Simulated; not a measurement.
C₂H₄BFSi: molecular dynamics (part 1 of 2)

- system: C₂H₄BFSi
- method: RKS r2SCAN/def2-SVP

The geometry comes from this level: PBE0-D4/def2-TZVP. Figures and captions count atoms from 1; the log counts them from 0 in places.

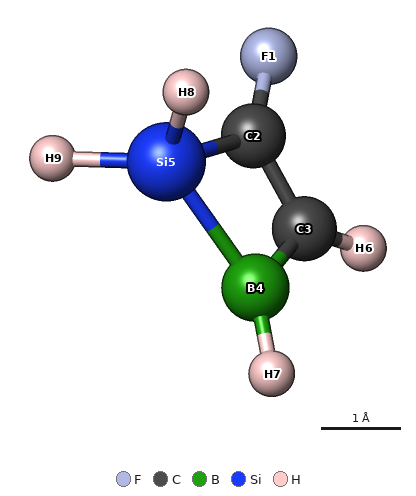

The structure as given in the input (ball-and-stick view, seen at a tilt; atoms are numbered from 1 in the order of the input).

Results in brief

| quantity | value |
| --- | --- |
| outcome | finished |
| mean temperature over the second half | 690 K |
| trajectory | 30 steps, 15 fs |
| ensemble | nvt_nose_hoover |
| temperature in the input | 1500 K |
| time step | 0.5 fs |
| potential energy (last step) | −13396.8587 eV |
| SCF solution under orbital rotations (last step) | stable |
| largest force (length of the vector) (last step) | 3.570 eV/Å |
| dipole moment (last step) | 0.39 D |
| hardware | 2 threads of Arm Neoverse V1, 23 GiB of memory available, shared host |
| wall time | 91 s (CPU time 3 min) |
| peak memory | 0.4 GiB |

Remarks

So short a trajectory is not equilibrated. The temperature stays far from the 1500 K of the thermostat over the second half: the run isn't equilibrated.

Input
```yaml
crystal:
  periodic: [false, false, false]
  atoms:
    - {symbol: F, position_ang: [0.444763, -0.482462, 2.263570]}
    - {symbol: C, position_ang: [0.257986, -0.225362, 0.981442]}
    - {symbol: C, position_ang: [1.228196, -0.283506, 0.030117]}
    - {symbol: B, position_ang: [0.439338, 0.100624, -1.219070]}
    - {symbol: Si, position_ang: [-1.219643, 0.285852, -0.087936]}
    - {symbol: H, position_ang: [2.267767, -0.546837, 0.212929]}
    - {symbol: H, position_ang: [0.800089, 0.205950, -2.348444]}
    - {symbol: H, position_ang: [-2.326859, -0.709210, -0.118085]}
    - {symbol: H, position_ang: [-1.803138, 1.608551, 0.268378]}
basis:
  gaussian: {orbitals: def2-SVP}
hamiltonian: {xc: {name: r2SCAN}}
md: {timestep: 0.5 fs, n_steps: 30, ensemble: nvt_nose_hoover, temperature: 1500, initial_velocities: maxwell_boltzmann, seed: 414}
```

Launched with:
```bash
dft run in.yaml --threads 2 --pin off --events-out ev --progress --plain --max-ram 4352MiB
```

The program's output
```
Functional definition: r2SCAN
  name "r2SCAN"
  cite "Furness, Kaplan, Ning, Perdew & Sun, J. Phys. Chem. Lett. 11, 8208 (2020) doi:10.1021/acs.jpclett.0c02405"
  cite "Furness, Kaplan, Ning, Perdew & Sun, J. Phys. Chem. Lett. 11, 9248 (2020) doi:10.1021/acs.jpclett.0c03077"
  parent r2scan
  parameter k0 = 0.174
  parameter k1 = 0.065
  parameter a1 = 4.9479
  exchange = r2scan_x(k0 = k0, k1 = k1, a1 = a1)
  correlation = r2scan_c
1046 factors; their error is unknown
mean field evaluation 1: about -13392.2966 eV, gradient 4.5e1 eV
mean field evaluation 2: about -13383.2337 eV, gradient 6.9e1 eV
mean field evaluation 4: about -13397.6145 eV, gradient 6.4e0 eV
mean field evaluation 8: about -13397.7296 eV, gradient 1.8e-1 eV
mean field evaluation 16: about -13397.6548 eV, gradient 1.4e-4 eV
mean field -13397.65484435 eV, -492.3547342734 hartree, gradient 2.7e-5 eV, S^2 0.000000; 0 other end points of the search recorded, 0 dependent functions left out
the calculation of the forces begins
reference -13397.65485355 eV, -492.3547346113 hartree; 22, 22 occupied and 72, 72 virtual orbitals, 1046 factors
md step     0: t =     0.00 fs  T =  1500.0 K  F+E_penalty+E_count = -13397.65484435 eV  E_kin = 1.357230 eV  conserved = -13396.29761437 eV  (28 SCF iters)
these checks for a lower state are left out or cut short: starts, cluster_reference, orbital_swaps, neighbouring_geometries, increment
1046 factors; their error is unknown
mean field -13397.63324480 eV, -492.3539405043 hartree, gradient 1.5e-5 eV, S^2 0.000000; 0 other end points of the search recorded, 0 dependent functions left out
the calculation of the forces begins
reference -13397.63325398 eV, -492.3539408417 hartree; 22, 22 occupied and 72, 72 virtual orbitals, 1046 factors
md step     1: t =     0.50 fs  T =  1476.1 K  F+E_penalty+E_count = -13397.63324480 eV  E_kin = 1.335600 eV  conserved = -13396.29764444 eV  (32 SCF iters)
[... from here on the SCF iterations and repeated set-up lines of each step are left out, up to the last step ...]
md step     2: t =     1.00 fs  T =  1417.9 K  F+E_penalty+E_count = -13397.58022246 eV  E_kin = 1.282968 eV  conserved = -13396.29725579 eV  (32 SCF iters)
md step     3: t =     1.50 fs  T =  1333.1 K  F+E_penalty+E_count = -13397.50268448 eV  E_kin = 1.206211 eV  conserved = -13396.29647990 eV  (32 SCF iters)
md step     4: t =     2.00 fs  T =  1235.6 K  F+E_penalty+E_count = -13397.41342749 eV  E_kin = 1.117971 eV  conserved = -13396.29547364 eV  (32 SCF iters)
md step     5: t =     2.50 fs  T =  1142.9 K  F+E_penalty+E_count = -13397.32856452 eV  E_kin = 1.034087 eV  conserved = -13396.29451485 eV  (32 SCF iters)
md step     6: t =     3.00 fs  T =  1071.3 K  F+E_penalty+E_count = -13397.26319669 eV  E_kin = 0.969346 eV  conserved = -13396.29391800 eV  (32 SCF iters)
md step     7: t =     3.50 fs  T =  1031.0 K  F+E_penalty+E_count = -13397.22666706 eV  E_kin = 0.932893 eV  conserved = -13396.29388307 eV  (32 SCF iters)
md step     8: t =     4.00 fs  T =  1022.7 K  F+E_penalty+E_count = -13397.21955930 eV  E_kin = 0.925331 eV  conserved = -13396.29439251 eV  (32 SCF iters)
md step     9: t =     4.50 fs  T =  1037.7 K  F+E_penalty+E_count = -13397.23395471 eV  E_kin = 0.938964 eV  conserved = -13396.29522572 eV  (31 SCF iters)
md step    10: t =     5.00 fs  T =  1062.1 K  F+E_penalty+E_count = -13397.25673563 eV  E_kin = 0.960976 eV  conserved = -13396.29608085 eV  (31 SCF iters)
md step    11: t =     5.50 fs  T =  1080.8 K  F+E_penalty+E_count = -13397.27418221 eV  E_kin = 0.977901 eV  conserved = -13396.29670530 eV  (33 SCF iters)
md step    12: t =     6.00 fs  T =  1082.5 K  F+E_penalty+E_count = -13397.27592137 eV  E_kin = 0.979496 eV  conserved = -13396.29696674 eV  (32 SCF iters)
md step    13: t =     6.50 fs  T =  1062.1 K  F+E_penalty+E_count = -13397.25714142 eV  E_kin = 0.960966 eV  conserved = -13396.29684597 eV  (33 SCF iters)
md step    14: t =     7.00 fs  T =  1020.5 K  F+E_penalty+E_count = -13397.21899303 eV  E_kin = 0.923379 eV  conserved = -13396.29642483 eV  (32 SCF iters)
md step    15: t =     7.50 fs  T =   964.3 K  F+E_penalty+E_count = -13397.16737815 eV  E_kin = 0.872474 eV  conserved = -13396.29586218 eV  (32 SCF iters)
md step    16: t =     8.00 fs  T =   902.1 K  F+E_penalty+E_count = -13397.11050098 eV  E_kin = 0.816261 eV  conserved = -13396.29535270 eV  (32 SCF iters)
md step    17: t =     8.50 fs  T =   842.3 K  F+E_penalty+E_count = -13397.05589296 eV  E_kin = 0.762113 eV  conserved = -13396.29505257 eV  (30 SCF iters)
md step    18: t =     9.00 fs  T =   789.6 K  F+E_penalty+E_count = -13397.00803379 eV  E_kin = 0.714468 eV  conserved = -13396.29500363 eV  (32 SCF iters)
md step    19: t =     9.50 fs  T =   745.1 K  F+E_penalty+E_count = -13396.96768100 eV  E_kin = 0.674169 eV  conserved = -13396.29512224 eV  (32 SCF iters)
md step    20: t =    10.00 fs  T =   706.9 K  F+E_penalty+E_count = -13396.93306155 eV  E_kin = 0.639584 eV  conserved = -13396.29526748 eV  (32 SCF iters)
md step    21: t =    10.50 fs  T =   672.6 K  F+E_penalty+E_count = -13396.90195062 eV  E_kin = 0.608599 eV  conserved = -13396.29532886 eV  (32 SCF iters)
md step    22: t =    11.00 fs  T =   641.3 K  F+E_penalty+E_count = -13396.87334867 eV  E_kin = 0.580247 eV  conserved = -13396.29527321 eV  (32 SCF iters)
md step    23: t =    11.50 fs  T =   613.7 K  F+E_penalty+E_count = -13396.84803067 eV  E_kin = 0.555269 eV  conserved = -13396.29513525 eV  (32 SCF iters)
md step    24: t =    12.00 fs  T =   592.0 K  F+E_penalty+E_count = -13396.82805457 eV  E_kin = 0.535655 eV  conserved = -13396.29498407 eV  (32 SCF iters)
md step    25: t =    12.50 fs  T =   578.7 K  F+E_penalty+E_count = -13396.81573268 eV  E_kin = 0.523650 eV  conserved = -13396.29488827 eV  (32 SCF iters)
md step    26: t =    13.00 fs  T =   575.5 K  F+E_penalty+E_count = -13396.81256793 eV  E_kin = 0.520708 eV  conserved = -13396.29489899 eV  (32 SCF iters)
md step    27: t =    13.50 fs  T =   582.1 K  F+E_penalty+E_count = -13396.81844659 eV  E_kin = 0.526691 eV  conserved = -13396.29504543 eV  (33 SCF iters)
md step    28: t =    14.00 fs  T =   596.2 K  F+E_penalty+E_count = -13396.83119903 eV  E_kin = 0.539430 eV  conserved = -13396.29533042 eV  (33 SCF iters)
md step    29: t =    14.50 fs  T =   613.1 K  F+E_penalty+E_count = -13396.84657907 eV  E_kin = 0.554709 eV  conserved = -13396.29572764 eV  (33 SCF iters)
these checks for a lower state are left out or cut short: starts, cluster_reference, orbital_swaps, neighbouring_geometries, increment
1046 factors; their error is unknown
mean field -13396.85872104 eV, -492.3254772812 hartree, gradient 2.1e-5 eV, S^2 0.000000; 0 other end points of the search recorded, 0 dependent functions left out
the calculation of the forces begins
reference -13396.85873038 eV, -492.3254776246 hartree; 22, 22 occupied and 72, 72 virtual orbitals, 1046 factors
1046 factors; their error is unknown
mean field evaluation 256: about -13396.9119 eV, gradient 2.1e0 eV
mean field -13396.85872104 eV, -492.3254772812 hartree, gradient 2.2e-5 eV, S^2 0.000000; 1 other end points of the search recorded, 0 dependent functions left out
the calculation of the forces begins
reference -13396.85873038 eV, -492.3254776246 hartree; 22, 22 occupied and 72, 72 virtual orbitals, 1046 factors
md step    30: t =    15.00 fs  T =   626.3 K  F+E_penalty+E_count = -13396.85872104 eV  E_kin = 0.566723 eV  conserved = -13396.29617479 eV  (31 SCF iters)
```

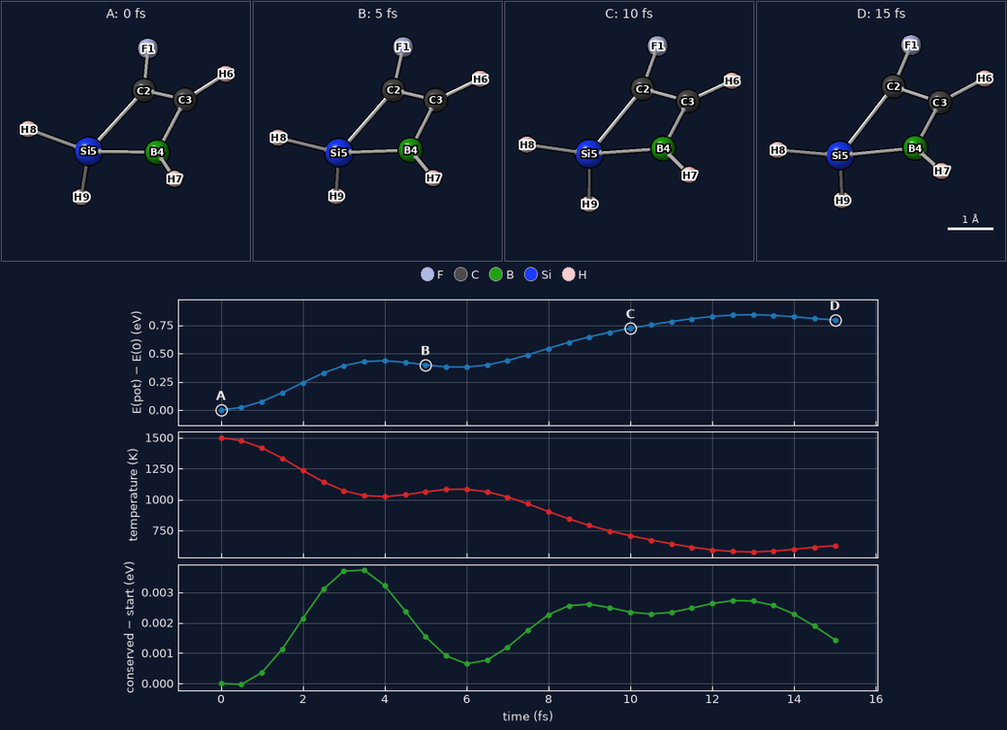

Frames of the molecular dynamics (ball-and-stick, seen at a tilt) above the curves, on which the letters mark them. The trajectory kept here has 31 frames over 15 fs. The temperature starts at 1500 K, ranges from 575 to 1500 K and averages 690 K over the second half. The potential energy ends 0.796 eV above its first value. The conserved quantity stays within 0.0038 eV. After an unweighted best fit of the last frame on the first, the root-mean-square displacement is 0.24 Å.

```
Total energy: -13396.85873038 eV, -492.3254776246 hartree
Atom 0 at     0.627996    -0.515108     2.265467 Å, force    -1.500675    -0.297376     1.060932 eV/Å
Atom 1 at     0.141468    -0.324282     1.052318 Å, force     2.631973     0.959855    -2.211987 eV/Å
Atom 2 at     1.186900    -0.189256     0.101921 Å, force    -0.177360    -0.517175     2.163598 eV/Å
Atom 3 at     0.543396    -0.013970    -1.237176 Å, force    -1.108766     0.966931     0.422699 eV/Å
Atom 4 at    -1.321769     0.331418    -0.144681 Å, force     1.773788    -0.412532    -0.581031 eV/Å
Atom 5 at     2.250003    -0.224014     0.537376 Å, force    -1.166864    -0.091998    -0.879498 eV/Å
Atom 6 at     1.116055     0.110243    -2.285905 Å, force    -0.371987    -0.126761    -0.268821 eV/Å
Atom 7 at    -2.557557    -0.429047    -0.469875 Å, force    -0.184773    -0.184335     0.391703 eV/Å
Atom 8 at    -1.714187     1.731592     0.272524 Å, force     0.104664    -0.296610    -0.097597 eV/Å
Dipole moment:    -0.070636     0.024385     0.033514 e Å
```

Trajectory as extended XYZ (Å, eV, eV/Å), 31 frames, from step=0 to step=30
```
9
Properties=species:S:1:pos:R:3:forces:R:3 step=0 time_fs=0.0 energy=-13397.65484 temperature=1500.0
F     0.4448   -0.4825    2.2636    0.0118  -0.0372   0.2050
C     0.2580   -0.2254    0.9814   -0.2566  -0.0187   0.4579
C     1.2282   -0.2835    0.0301    0.2392   0.0034  -0.3393
B     0.4393    0.1006   -1.2191   -0.0908   0.0245  -0.0231
Si   -1.2196    0.2859   -0.0879   -0.1957   0.0609  -0.1025
H     2.2678   -0.5468    0.2129    0.3680  -0.0949   0.0733
H     0.8001    0.2059   -2.3484    0.0921   0.0298  -0.3051
H    -2.3269   -0.7092   -0.1181   -0.1082  -0.0914  -0.0008
H    -1.8031    1.6086    0.2684   -0.0598   0.1236   0.0347
9
Properties=species:S:1:pos:R:3:forces:R:3 step=1 time_fs=0.5 energy=-13397.63325 temperature=1476.1
F     0.4526   -0.4837    2.2639   -0.0912  -0.0061   0.0799
C     0.2535   -0.2284    0.9780   -0.4064  -0.0487   0.9544
C     1.2221   -0.2796    0.0379    0.9807  -0.1255  -0.7109
B     0.4453    0.0943   -1.2203   -0.2348   0.1259   0.0261
Si   -1.2240    0.2886   -0.0885    0.1533  -0.4435  -0.3592
H     2.2776   -0.5345    0.2107   -0.0375  -0.0109   0.0905
H     0.8159    0.2094   -2.3464    0.0847   0.0033  -0.2875
H    -2.3316   -0.6990   -0.1403   -0.1630  -0.1429   0.0272
H    -1.7874    1.5873    0.2607   -0.2858   0.6483   0.1796
9
Properties=species:S:1:pos:R:3:forces:R:3 step=2 time_fs=1.0 energy=-13397.58022 temperature=1417.9
F     0.4604   -0.4848    2.2643   -0.1959   0.0222  -0.0347
C     0.2489   -0.2314    0.9748   -0.5595  -0.0792   1.4391
C     1.2162   -0.2758    0.0455    1.6963  -0.2350  -1.0945
B     0.4513    0.0879   -1.2216   -0.3626   0.2273   0.0548
Si   -1.2283    0.2913   -0.0890    0.5014  -0.9986  -0.6208
H     2.2873   -0.5222    0.2088   -0.4189   0.0598   0.1164
H     0.8318    0.2128   -2.3450    0.0696  -0.0255  -0.2493
H    -2.3368   -0.6892   -0.1625   -0.2084  -0.1841   0.0542
H    -1.7723    1.5675    0.2535   -0.5220   1.2131   0.3349
9
Properties=species:S:1:pos:R:3:forces:R:3 step=3 time_fs=1.5 energy=-13397.50268 temperature=1333.1
F     0.4681   -0.4860    2.2646   -0.3017   0.0472  -0.1366
C     0.2441   -0.2345    0.9719   -0.7047  -0.1100   1.8967
C     1.2107   -0.2720    0.0529    2.3434  -0.3193  -1.4788
B     0.4572    0.0817   -1.2228   -0.4731   0.3281   0.0666
Si   -1.2326    0.2939   -0.0896    0.8273  -1.5640  -0.8764
H     2.2960   -0.5097    0.2071   -0.7466   0.1120   0.1521
H     0.8480    0.2161   -2.3442    0.0468  -0.0565  -0.1936
H    -2.3425   -0.6798   -0.1846   -0.2420  -0.2126   0.0809
H    -1.7584    1.5507    0.2471   -0.7494   1.7752   0.4890
9
Properties=species:S:1:pos:R:3:forces:R:3 step=4 time_fs=2.0 energy=-13397.41343 temperature=1235.6
F     0.4759   -0.4872    2.2650   -0.4078   0.0687  -0.2241
C     0.2393   -0.2375    0.9693   -0.8294  -0.1407   2.3117
C     1.2056   -0.2683    0.0599    2.8893  -0.3762  -1.8490
B     0.4629    0.0755   -1.2241   -0.5666   0.4273   0.0657
Si   -1.2369    0.2963   -0.0903    1.1061  -2.0833  -1.1110
H     2.3029   -0.4970    0.2057   -1.0020   0.1437   0.1966
H     0.8642    0.2193   -2.3438    0.0170  -0.0892  -0.1247
H    -2.3487   -0.6710   -0.2064   -0.2624  -0.2268   0.1081
H    -1.7464    1.5381    0.2419   -0.9442   2.2764   0.6265
9
Properties=species:S:1:pos:R:3:forces:R:3 step=5 time_fs=2.5 energy=-13397.32856 temperature=1142.9
F     0.4835   -0.4884    2.2653   -0.5135   0.0866  -0.2960
C     0.2342   -0.2406    0.9672   -0.9202  -0.1707   2.6692
C     1.2011   -0.2646    0.0667    3.3094  -0.4064  -2.1890
B     0.4685    0.0694   -1.2253   -0.6443   0.5243   0.0572
Si   -1.2410    0.2986   -0.0911    1.3116  -2.4906  -1.3080
H     2.3074   -0.4840    0.2049   -1.1746   0.1554   0.2480
H     0.8805    0.2223   -2.3438   -0.0184  -0.1229  -0.0480
H    -2.3556   -0.6626   -0.2280   -0.2687  -0.2259   0.1367
H    -1.7366    1.5310    0.2382   -1.0812   2.6502   0.7299
9
Properties=species:S:1:pos:R:3:forces:R:3 step=6 time_fs=3.0 energy=-13397.26320 temperature=1071.3
F     0.4911   -0.4895    2.2655   -0.6181   0.1009  -0.3519
C     0.2290   -0.2438    0.9656   -0.9649  -0.1990   2.9563
C     1.1972   -0.2611    0.0729    3.5851  -0.4120  -2.4838
B     0.4740    0.0634   -1.2265   -0.7078   0.6179   0.0460
Si   -1.2450    0.3007   -0.0920    1.4246  -2.7275  -1.4529
H     2.3092   -0.4705    0.2046   -1.2592   0.1485   0.3040
H     0.8968    0.2250   -2.3439   -0.0580  -0.1566   0.0313
H    -2.3632   -0.6548   -0.2493   -0.2612  -0.2103   0.1674
H    -1.7294    1.5302    0.2362   -1.1405   2.8381   0.7836
9
Properties=species:S:1:pos:R:3:forces:R:3 step=7 time_fs=3.5 energy=-13397.22667 temperature=1031.0
F     0.4987   -0.4907    2.2658   -0.7209   0.1115  -0.3916
C     0.2236   -0.2469    0.9647   -0.9528  -0.2243   3.1633
C     1.1941   -0.2576    0.0787    3.7026  -0.3961  -2.7209
B     0.4794    0.0575   -1.2277   -0.7593   0.7070   0.0366
Si   -1.2489    0.3025   -0.0930    1.4383  -2.7599  -1.5376
H     2.3079   -0.4567    0.2050   -1.2530   0.1249   0.3628
H     0.9129    0.2274   -2.3439   -0.1000  -0.1893   0.1077
H    -2.3713   -0.6475   -0.2702   -0.2408  -0.1814   0.2005
H    -1.7249    1.5362    0.2361   -1.1141   2.8077   0.7793
9
Properties=species:S:1:pos:R:3:forces:R:3 step=8 time_fs=4.0 energy=-13397.21956 temperature=1022.7
F     0.5061   -0.4918    2.2659   -0.8215   0.1187  -0.4159
C     0.2180   -0.2502    0.9644   -0.8770  -0.2454   3.2845
C     1.1917   -0.2542    0.0840    3.6525  -0.3622  -2.8917
B     0.4845    0.0518   -1.2289   -0.8009   0.7907   0.0328
Si   -1.2527    0.3041   -0.0941    1.3613  -2.5895  -1.5632
H     2.3036   -0.4426    0.2064   -1.1545   0.0866   0.4228
H     0.9288    0.2293   -2.3436   -0.1424  -0.2201   0.1765
H    -2.3800   -0.6407   -0.2906   -0.2093  -0.1414   0.2362
H    -1.7231    1.5489    0.2378   -1.0084   2.5625   0.7180
```
